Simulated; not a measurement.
# Mg₂C₃: simulated valence spectra at two photon energies

Mg₂C₃ in the monoclinic space group C2/m; a = 4.831 Å, b = 4.700 Å, c = 4.987 Å and β = 104.2°. An LDA calculation by the program (a plane-wave cutoff of 420 eV and 12 × 12 × 8 k-points); the density of states was taken on 16 × 16 × 12 k-points. Each shell's density of states is weighted with its atomic cross section and broadened (Gaussian of 0.1 eV, Lorentzian of 0.2 eV growing by 0.03 eV per eV of depth).

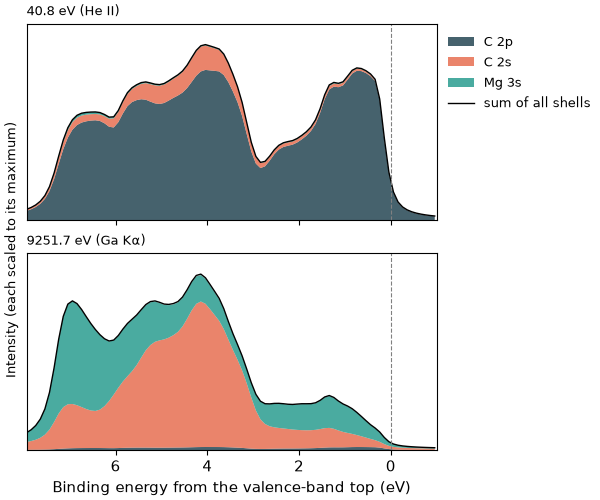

At 40.8 eV the plotted intensity is nearly all C 2p (91 %). At 9251.7 eV the plotted intensity is a mix of C 2s (59 %) and Mg 3s (39 %). The share of C 2s grows the most on going to the higher photon energy. Between 40.8 and 9251.7 eV the cross section per electron falls by a factor of 1.3 × 10⁸ for C 2p and of 440000 for C 2s. Other strong lines lie outside the plot: C 2p at 11.8 eV (with 40.8 eV photons) and C 2s at 15.1 eV (with 9251.7 eV photons).

The levels are Kohn–Sham ones, so measured peaks can lie elsewhere, and satellites and background are missing.

Measured cost: 28 s on 2 threads of Arm Neoverse V2, shared host (SCF, bands and DOS, LDA, Mg2C3, 5 atoms, k-mesh 12×12×8, cutoff 420 eV, dense mesh 16×16×12).
